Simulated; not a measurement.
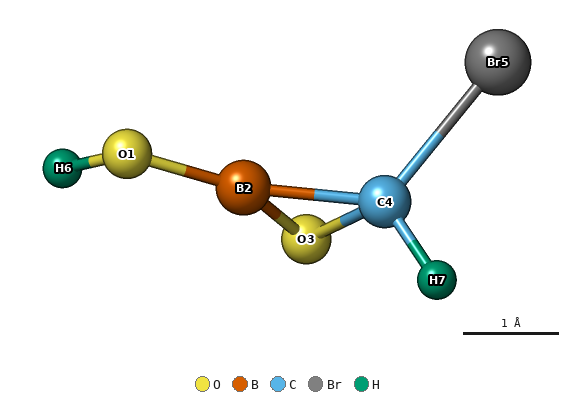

*The structure (ball-and-stick view, seen on its broad side; atoms are numbered from 1 in the order of the input).*

# Run report: CH$_{2}$BBrO$_{2}$ (charge +1), single-point calculation

The run: single-point calculation of CH$_{2}$BBrO$_{2}$, charge +1, multiplicity 2. Method and program: UKS B3LYP/def2-SVPD.

The geometry comes from this level: PBE0-D4/def2-TZVP. Figures and captions count atoms from 1; the log counts them from 0 in places.

## Input
```yaml
crystal:
  periodic: [false, false, false]
  atoms:
    - {symbol: O, position_ang: [-0.542738, 0.334304, 1.718769]}
    - {symbol: B, position_ang: [-0.111271, -0.044020, 0.516734]}
    - {symbol: O, position_ang: [-0.158485, -1.086167, -0.337068]}
    - {symbol: C, position_ang: [0.578350, 0.107204, -0.804647]}
    - {symbol: Br, position_ang: [-0.234921, 1.034818, -2.272115]}
    - {symbol: H, position_ang: [-1.087266, -0.320850, 2.166844]}
    - {symbol: H, position_ang: [1.617532, -0.093289, -1.034217]}
basis:
  gaussian: {orbitals: def2-SVPD, nuclear_model: gaussian}
total_charge: 1
magnetization: {spin_polarized: true, initial_magnetization: 1}
hamiltonian: {xc: {name: B3LYP}}
output: {forces: true}
```

Hardware: 4 threads of Arm Neoverse V1, 23 GiB of memory available, shared host.

Run as:
```bash
dft run in.yaml --threads 4 --pin off --events-out ev --progress --plain --max-ram 10444MiB
```

## Output
```
Functional definition: B3LYP
  name "B3LYP"
  cite "Stephens, Devlin, Chabalowski & Frisch, J. Phys. Chem. 98, 11623 (1994) doi:10.1021/j100096a001"
  cite "Becke, Phys. Rev. A 38, 3098 (1988) doi:10.1103/PhysRevA.38.3098"
  cite "Lee, Yang & Parr, Phys. Rev. B 37, 785 (1988) doi:10.1103/PhysRevB.37.785"
  cite "Vosko, Wilk & Nusair, Can. J. Phys. 58, 1200 (1980) doi:10.1139/p80-159"
  parameter a0 = 0.2
  parameter ax = 0.72
  parameter ac = 0.81
  exchange = (1 - a0 - ax)*slater_x + ax*b88_x + a0*exact_x
  correlation = (1 - ac)*vwn_rpa_c + ac*lyp_c
1394 factors; integrals over basis functions are off by at most 8.6e-4 eV
mean field evaluation 1: about -75843.6172 eV, gradient 7.2e1 eV
mean field evaluation 2: about -75676.4345 eV, gradient 1.7e2 eV
mean field evaluation 4: about -75861.9697 eV, gradient 3.0e1 eV
mean field evaluation 8: about -75865.2866 eV, gradient 8.3e-1 eV
mean field evaluation 16: about -75865.3987 eV, gradient 1.9e-2 eV
mean field evaluation 32: about -75864.8332 eV, gradient 5.3e0 eV
mean field -75865.39874068 eV, -2788.0019803057 hartree, gradient 4.0e-5 eV, S^2 0.752928; 4 other end points of the search recorded, 0 dependent functions left out
the calculation of the forces begins
reference -75865.39904467 eV, -2788.0019914772 hartree; 32, 31 occupied and 111, 112 virtual orbitals, 1394 factors
Total energy: -75865.39904467 eV, -2788.0019914772 hartree
Atom 0 at    -0.542738     0.334304     1.718769 Å, force     0.897739     0.084270    -1.866475 eV/Å
Atom 1 at    -0.111271    -0.044020     0.516734 Å, force    -2.307168    -0.478782     4.239598 eV/Å
Atom 2 at    -0.158485    -1.086167    -0.337068 Å, force     0.729708     1.429084    -0.332816 eV/Å
Atom 3 at     0.578350     0.107204    -0.804647 Å, force     0.029856    -1.012449    -3.466507 eV/Å
Atom 4 at    -0.234921     1.034818    -2.272115 Å, force     0.250420    -0.096739     0.694659 eV/Å
Atom 5 at    -1.087266    -0.320850     2.166844 Å, force    -0.270481    -0.205857     0.508855 eV/Å
Atom 6 at     1.617532    -0.093289    -1.034217 Å, force     0.669927     0.280474     0.222686 eV/Å
Dipole moment:     0.117363    -0.169494     0.353643 e Å
```

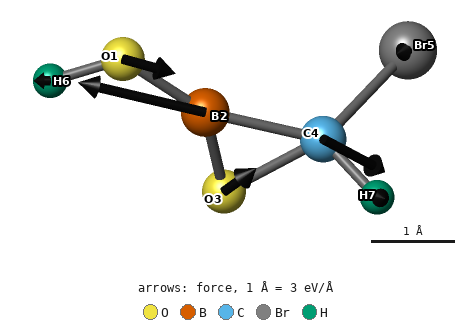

*Forces on the atoms as black arrows (ball-and-stick view, seen at a tilt; atoms are numbered from 1 in the order of the input).*

The largest act on B2 (4.85 eV/Å); C4 (3.61 eV/Å); O1 (2.07 eV/Å); O3 (1.64 eV/Å). The geometry is not a stationary point of this energy.

## Results in brief

- outcome: converged
- total energy: −75865.3990 eV
- ⟨S²⟩: 0.753
- SCF solution under orbital rotations: stable
- largest force (length of the vector): 4.850 eV/Å
- wall time: 7.5 s (CPU time 25 s)
- peak memory: 0.54 GiB
